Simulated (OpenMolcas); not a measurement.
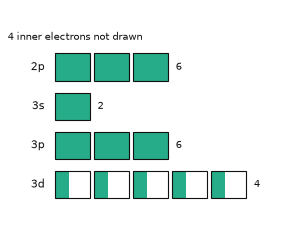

**Figure 1.** The outer shells of the leading configuration of the lowest level: a box for each of the 2l + 1 orbitals, shaded by the share of the shell that is filled, with the electron count at the right.

# Run report: Fe⁴⁺, multiconfigurational calculation

- system: Fe⁴⁺, among 4 point charges of −2 e at 1.63 Å, tetrahedron (Td), whose field is part of the energies.
- method: state-averaged SS-CASPT2, IPEA shift 0.25, imaginary shift 0.1 hartree, closed shells 3s 3p correlated, active space 4 electrons in the shell 3d, basis ANO-RCC-VDZP, DKH2 scalar Hamiltonian, spin-orbit coupling by RASSI with atomic mean-field integrals (OpenMolcas)

### The input
```
&GATEWAY
Coord
1

Fe 0.0 0.0 0.0
Basis=ANO-RCC-VDZP
Group=NoSym
NoMove
AngMom=0.0 0.0 0.0
AMFI
XField
4 Angstrom 0
0.941081 0.941081 0.941081 -2.000000
0.941081 -0.941081 -0.941081 -2.000000
-0.941081 0.941081 -0.941081 -2.000000
-0.941081 -0.941081 0.941081 -2.000000
&SEWARD
&RASSCF
FileOrb=start.orb
Symmetry=1
Spin=5
nActEl=4 0 0
Inactive=9
Ras2=5
CIRoot=5 5 1
SDav=5
CIMx=300
Iter=120 100
PrWF=0.3
OrbListing=Nothing
MaxOrb=0
>>> COPY $Project.JobIph JOB001
&RASSCF
FileOrb=start.orb
Symmetry=1
Spin=3
nActEl=4 0 0
Inactive=9
Ras2=5
CIRoot=45 45 1
SDav=45
CIMx=300
Iter=120 100
PrWF=0.3
OrbListing=Nothing
MaxOrb=0
>>> COPY $Project.JobIph JOB002
&RASSCF
FileOrb=start.orb
Symmetry=1
Spin=1
nActEl=4 0 0
Inactive=9
Ras2=5
CIRoot=50 50 1
SDav=50
CIMx=300
Iter=120 100
PrWF=0.3
OrbListing=Nothing
MaxOrb=0
>>> COPY $Project.JobIph JOB003
&RASSI
NrOfJobIphs=3 5 45 50
1 2 3 4 5
1 2 3 4 5 6 7 8 9 10 11 12 13 14 15 16 17 18 19 20 21 22 23 24 25 26 27
28 29 30 31 32 33 34 35 36 37 38 39 40 41 42 43 44 45
1 2 3 4 5 6 7 8 9 10 11 12 13 14 15 16 17 18 19 20 21 22 23 24 25 26 27
28 29 30 31 32 33 34 35 36 37 38 39 40 41 42 43 44 45 46 47 48 49 50
IphNames
JOB001
JOB002
JOB003
EJob
SpinOrbit
DIPRint=1.0
SOCoupling=1000.0
Subsets=2
Property=9
'ANGMOM' 1 'ANGMOM' 2 'ANGMOM' 3 'MLTPL  1' 1 'MLTPL  1' 2 'MLTPL  1' 3
'AMFI' 1 'AMFI' 2 'AMFI' 3
SOProperty=3
'ANGMOM' 1 'ANGMOM' 2 'ANGMOM' 3
>>> COPY JOB001 $Project.JobIph
&CASPT2
Multistate=5 1 2 3 4 5
NoMult
Frozen=5
IPEA=0.25
Imaginary=0.1
MaxIter=60
WThr=0.0 0.3 0.05
PrWF=0.5
NoMix
>>> COPY JOB002 $Project.JobIph
&CASPT2
Multistate=45 1 2 3 4 5 6 7 8 9 10 11 12 13 14 15 16 17 18 19 20 21 22
23 24 25 26 27 28 29 30 31 32 33 34 35 36 37 38 39 40 41 42 43 44 45
NoMult
Frozen=5
IPEA=0.25
Imaginary=0.1
MaxIter=60
WThr=0.0 0.3 0.05
PrWF=0.5
NoMix
>>> COPY JOB003 $Project.JobIph
&CASPT2
Multistate=50 1 2 3 4 5 6 7 8 9 10 11 12 13 14 15 16 17 18 19 20 21 22
23 24 25 26 27 28 29 30 31 32 33 34 35 36 37 38 39 40 41 42 43 44 45 46
47 48 49 50
NoMult
Frozen=5
IPEA=0.25
Imaginary=0.1
MaxIter=60
WThr=0.0 0.3 0.05
PrWF=0.5
NoMix
```

The file start.orb holds starting orbitals from an earlier step. A driver script formed the levels outside the program, from RASSI's spin-orbit matrix and the CASPT2 energies (for multi-state variants, the effective Hamiltonian), averaged over the components of each term or state. The log and the time are those of the CASPT2 step.

Command:
```bash
OMP_NUM_THREADS=1 MOLCAS_MEM=1689 MOLCAS_PROJECT=a pymolcas a.inp > a.log  # once for each step of the input, in one work folder
```

### The program's output (extracts)
```
--- CASPT2 ---
Orbital specifications:
      -----------------------

      Symmetry species                           1
                                                 a
      Frozen orbitals                            5
      Inactive orbitals                          4
      Active orbitals                            5
      Secondary orbitals                        20
      Deleted orbitals                           0
      Number of basis functions                 34
Type of calculation                        SS-CASPT2
      Fock operator                              state-specific
      IPEA shift                                 0.25
      Real shift                                 0.00
      Imaginary shift                            0.10
      The input orbitals will be transformed to quasi-canonical
Reference energy:       -1277.8983128107
      E2 (Non-variational):      -0.2320061272
      Shift correction:          -0.0000508710
      E2 (Variational):          -0.2320569981
      Total energy:           -1278.1303698088
      Residual norm:              0.0000007455
      Reference weight:           0.96848
      Contributions to the CASPT2 correlation energy
      Active & Virtual Only:         -0.0255518421
      One Inactive Excited:          -0.1152389670
      Two Inactive Excited:          -0.0912153180
Reference energy:       -1277.8983128107
      E2 (Non-variational):      -0.2318854709
      Shift correction:          -0.0000506974
      E2 (Variational):          -0.2319361683
      Total energy:           -1278.1302489790
      Residual norm:              0.0000007094
      Reference weight:           0.96852
      Contributions to the CASPT2 correlation energy
      Active & Virtual Only:         -0.0255108805
      One Inactive Excited:          -0.1151766155
      Two Inactive Excited:          -0.0911979748
::    CASPT2 Root  1     Total energy:  -1278.13036981
::    CASPT2 Root  2     Total energy:  -1278.13024898
::    CASPT2 Root  3     Total energy:  -1278.13036041
::    CASPT2 Root  4     Total energy:  -1278.11851657
::    CASPT2 Root  5     Total energy:  -1278.11845079
--- CASPT2 ---
Orbital specifications:
      -----------------------

      Symmetry species                           1
                                                 a
      Frozen orbitals                            5
      Inactive orbitals                          4
      Active orbitals                            5
      Secondary orbitals                        20
      Deleted orbitals                           0
      Number of basis functions                 34
Type of calculation                        SS-CASPT2
      Fock operator                              state-specific
      IPEA shift                                 0.25
      Real shift                                 0.00
      Imaginary shift                            0.10
      The input orbitals will be transformed to quasi-canonical
Reference energy:       -1277.7815737877
      E2 (Non-variational):      -0.2331401209
      Shift correction:          -0.0000564475
      E2 (Variational):          -0.2331965684
      Total energy:           -1278.0147703561
      Residual norm:              0.0000002611
      Reference weight:           0.96807
      Contributions to the CASPT2 correlation energy
      Active & Virtual Only:         -0.0250938954
      One Inactive Excited:          -0.1198201430
      Two Inactive Excited:          -0.0882260826
Reference energy:       -1277.7815737877
      E2 (Non-variational):      -0.2329471620
      Shift correction:          -0.0000562313
      E2 (Variational):          -0.2330033933
      Total energy:           -1278.0145771810
      Residual norm:              0.0000002578
      Reference weight:           0.96813
      Contributions to the CASPT2 correlation energy
      Active & Virtual Only:         -0.0250412987
      One Inactive Excited:          -0.1197159179
      Two Inactive Excited:          -0.0881899454
::    CASPT2 Root  1     Total energy:  -1278.01477036
::    CASPT2 Root  2     Total energy:  -1278.01457718
::    CASPT2 Root  3     Total energy:  -1278.01489908
::    CASPT2 Root  4     Total energy:  -1278.01015779
::    CASPT2 Root  5     Total energy:  -1278.01066973
::    CASPT2 Root  6     Total energy:  -1278.01010811
::    CASPT2 Root  7     Total energy:  -1278.00773907
::    CASPT2 Root  8     Total energy:  -1278.00759984
::    CASPT2 Root  9     Total energy:  -1278.00758018
::    CASPT2 Root 10     Total energy:  -1278.00256391
::    CASPT2 Root 11     Total energy:  -1278.00277767
::    CASPT2 Root 12     Total energy:  -1278.00492502
::    CASPT2 Root 13     Total energy:  -1278.00494296
::    CASPT2 Root 14     Total energy:  -1278.00488826
::    CASPT2 Root 15     Total energy:  -1277.99888126
::    CASPT2 Root 16     Total energy:  -1277.99887957
::    CASPT2 Root 17     Total energy:  -1277.99895751
::    CASPT2 Root 18     Total energy:  -1277.99249858
::    CASPT2 Root 19     Total energy:  -1277.99245449
::    CASPT2 Root 20     Total energy:  -1277.99208820
::    CASPT2 Root 21     Total energy:  -1277.99423426
::    CASPT2 Root 22     Total energy:  -1277.98918593
::    CASPT2 Root 23     Total energy:  -1277.98920101
::    CASPT2 Root 24     Total energy:  -1277.98921669
::    CASPT2 Root 25     Total energy:  -1277.98235684
::    CASPT2 Root 26     Total energy:  -1277.98251780
::    CASPT2 Root 27     Total energy:  -1277.97526230
::    CASPT2 Root 28     Total energy:  -1277.97528817
::    CASPT2 Root 29     Total energy:  -1277.97546281
::    CASPT2 Root 30     Total energy:  -1277.97630767
--- CASPT2 ---
Orbital specifications:
      -----------------------

      Symmetry species                           1
                                                 a
      Frozen orbitals                            5
      Inactive orbitals                          4
      Active orbitals                            5
      Secondary orbitals                        20
      Deleted orbitals                           0
      Number of basis functions                 34
Type of calculation                        SS-CASPT2
      Fock operator                              state-specific
      IPEA shift                                 0.25
      Real shift                                 0.00
      Imaginary shift                            0.10
      The input orbitals will be transformed to quasi-canonical
Reference energy:       -1277.7303656883
      E2 (Non-variational):      -0.2317268084
      Shift correction:          -0.0000476651
      E2 (Variational):          -0.2317744735
      Total energy:           -1277.9621401619
      Residual norm:              0.0000000435
      Reference weight:           0.96950
      Contributions to the CASPT2 correlation energy
      Active & Virtual Only:         -0.0241624600
      One Inactive Excited:          -0.1201434324
      Two Inactive Excited:          -0.0874209160
Reference energy:       -1277.7237034702
      E2 (Non-variational):      -0.2338582434
      Shift correction:          -0.0000518979
      E2 (Variational):          -0.2339101413
      Total energy:           -1277.9576136115
      Residual norm:              0.0000001058
      Reference weight:           0.96849
      Contributions to the CASPT2 correlation energy
      Active & Virtual Only:         -0.0236384191
      One Inactive Excited:          -0.1247254705
      Two Inactive Excited:          -0.0854943538
::    CASPT2 Root  1     Total energy:  -1277.96214016
::    CASPT2 Root  2     Total energy:  -1277.95761361
::    CASPT2 Root  3     Total energy:  -1277.95751938
::    CASPT2 Root  4     Total energy:  -1277.95687561
::    CASPT2 Root  5     Total energy:  -1277.95157479
::    CASPT2 Root  6     Total energy:  -1277.95146161
::    CASPT2 Root  7     Total energy:  -1277.95151689
::    CASPT2 Root  8     Total energy:  -1277.95005590
::    CASPT2 Root  9     Total energy:  -1277.95002637
::    CASPT2 Root 10     Total energy:  -1277.94336082
::    CASPT2 Root 11     Total energy:  -1277.94264376
::    CASPT2 Root 12     Total energy:  -1277.94262976
::    CASPT2 Root 13     Total energy:  -1277.94177898
::    CASPT2 Root 14     Total energy:  -1277.95284947
::    CASPT2 Root 15     Total energy:  -1277.95043946
::    CASPT2 Root 16     Total energy:  -1277.95046677
::    CASPT2 Root 17     Total energy:  -1277.95129255
::    CASPT2 Root 18     Total energy:  -1277.94203976
::    CASPT2 Root 19     Total energy:  -1277.94197740
::    CASPT2 Root 20     Total energy:  -1277.93930083
::    CASPT2 Root 21     Total energy:  -1277.93935779
::    CASPT2 Root 22     Total energy:  -1277.93930693
::    CASPT2 Root 23     Total energy:  -1277.93586561
::    CASPT2 Root 24     Total energy:  -1277.90957470
::    CASPT2 Root 25     Total energy:  -1277.90962313
::    CASPT2 Root 26     Total energy:  -1277.90967197
::    CASPT2 Root 27     Total energy:  -1277.89561009
::    CASPT2 Root 28     Total energy:  -1277.89578550
::    CASPT2 Root 29     Total energy:  -1277.87679530
::    CASPT2 Root 30     Total energy:  -1277.87390427
```

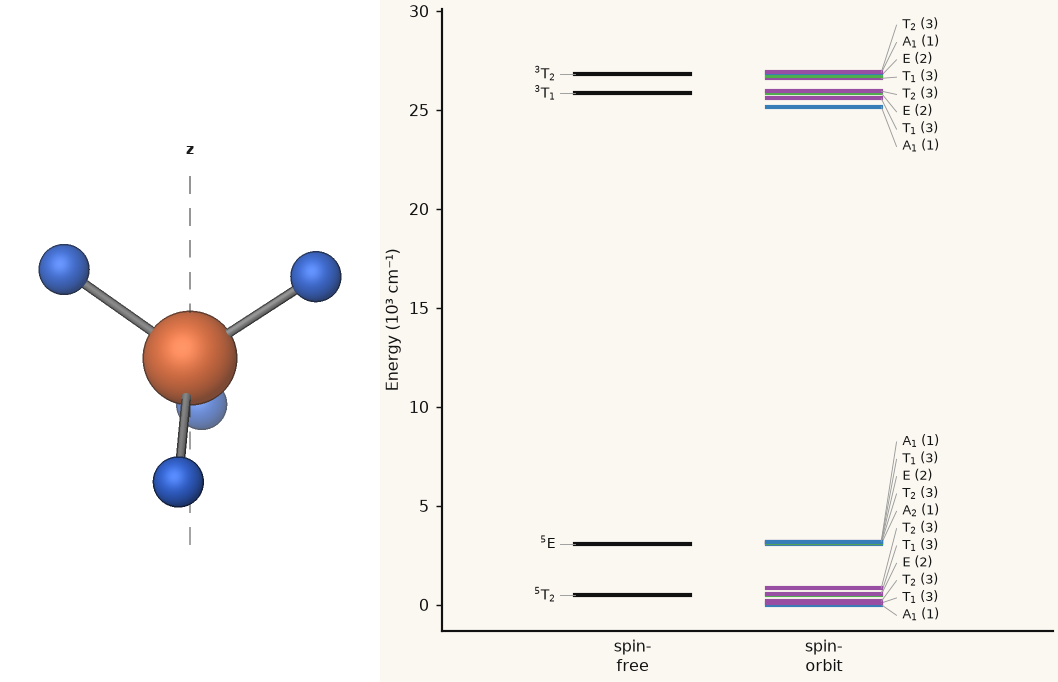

**Figure 2.** Fe⁴⁺ (3d⁴) among 4 point charges of −2 e at 1.63 Å, arranged as: tetrahedron (Td), with its levels. Labels give the representation in O, Td, D4 or D3 as the site allows (double group for half-integer spin) where it could be assigned and, in brackets, the degeneracy; spin-free states, where drawn, share the zero of the spin-orbit levels. The ground level is A₁, non-degenerate, 100 % from states of spin multiplicity 5. The next level lies at 82 cm⁻¹ (T₁). The lowest spin-free state is ⁵T₂, from the free-ion D term; of the same spin there follows at 2,600 cm⁻¹ (⁵E) above it.

### Results in brief

- outcome: converged; degenerate states are split by up to 216 cm⁻¹
- energy of the lowest spin-free term: −1278.13033 hartree
- energy of the lowest spin-orbit level: −1278.13253 hartree
- CASPT2 correlation energy: −0.2320 hartree
- largest spread among components of a term: 215.7 cm⁻¹
- lowest reference weight: 0.956
- hardware: 1 thread of Intel Xeon (Granite Rapids), 64 GiB of memory available, shared host
- wall time: 5.3 s

### Remarks

The components of ³T1, which symmetry makes degenerate, are split by 216 cm⁻¹ in CASPT2, and those of 11 more by over 50 cm⁻¹. This is an artefact; the levels of such states rest on averages and are uncertain by about as much. To bear in mind: point charges lack covalency, field too small at true ligand charges.
